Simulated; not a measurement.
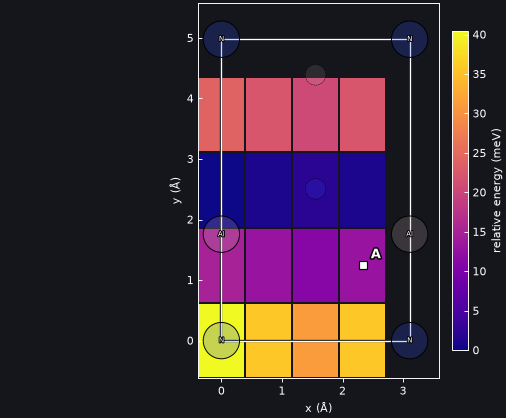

CO on an AlN(100) slab cut from the P6_3mc phase, its upper half relaxed before the scan (16 atoms of substrate and one adsorbate in a 2 × 1 cell). 
- CO (O end down) is moved over the surface cell at a fixed height above a rigid substrate; the origin of the map has the adsorbate above N15; the height is held at 3.50 Å.
- Places are given modulo a cell vector. The map is drawn in real space over the plane of the surface.
- Grid: 4 × 4 points; 12 points were computed and 4 follow by symmetry.
- Places are given in fractions of the 1 × 1 surface cell.
- Energies: meV, counted from the lowest grid point.
- At a fixed height the lowest place need not be the adsorption site.
- These are results of an electronic-structure code, DFT PBE+D3(BJ), scalar-relativistic, plane waves, PAW, not measurements. Settings: cutoff 420 eV, k-mesh 5×6×1, gaussian smearing 0.05 eV, no spin polarisation.

Drawn: one coloured cell a grid point, labelled circles for the atoms of the top layer and small ones for the second layer, the outline of one cell of the plane, the point A.

Question: Is A at rest? If not, where is it pushed?

Answer: A, at (3/4, 1/4) of the cell vectors, is not a stationary point. The computed force is 0.023 eV/Å in the plane, pointing up in the picture (components −0.004 and 0.023 eV/Å).

PAW datasets: the set soft_1.

The run behind this (18 atoms in its input) took 6.8 min of wall time on one thread of AMD EPYC 9R45 (Zen 5). Launch command: `dft run input.yaml --threads 1 --pin off --max-ram 3072MiB --backend cpu --events-out ev --progress --plain --runs-dir out`. The host was shared, so the time is rough. The program was a development build.
